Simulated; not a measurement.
# MgI₂: electron bands

A single layer of MgI₂ with a hexagonal cell, 3.4 Å from its lowest to its highest nuclei, a = 4.200 Å in the plane. The plot shows bands computed with PBE (a plane-wave cutoff of 420 eV and 7 × 7 × 1 k-points). Zero is the top of the valence band.

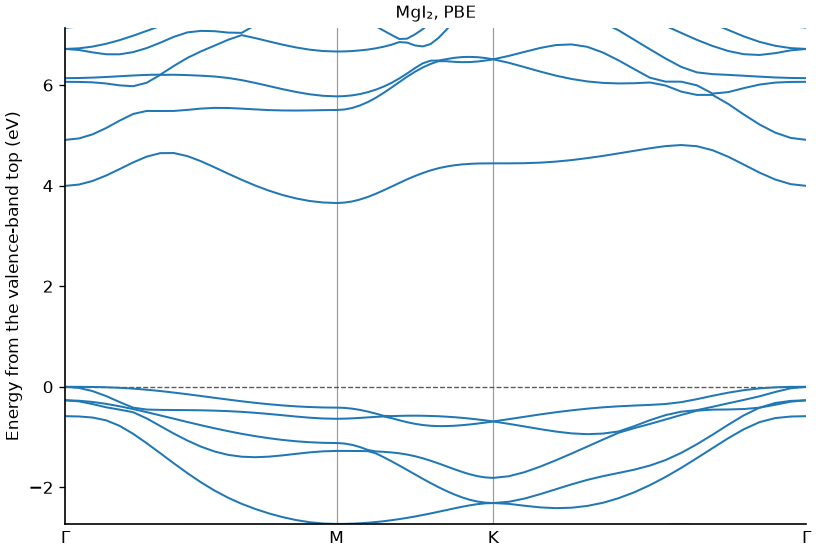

On the lines shown, the highest filled state is at Γ, the lowest empty one at M. The gap between them is 3.65 eV and indirect; the smallest vertical gap is 4.00 eV, at Γ. Gaps from PBE tend to fall short of measured ones, often by a third or more. Spin–orbit coupling is left out.

| point | highest filled (eV) | lowest empty (eV) | difference (eV) |
| --- | --- | --- | --- |
| Γ | 0.00 | 4.00 | 4.00 |
| M | −0.41 | 3.65 | 4.07 |
| K | −0.69 | 4.44 | 5.13 |

Cost of the run (SCF and bands, PBE, MgI2, 3 atoms, k-mesh 7×7×1, cutoff 420 eV): 3.3 s of wall time on 4 threads of Arm Neoverse V2, shared host.
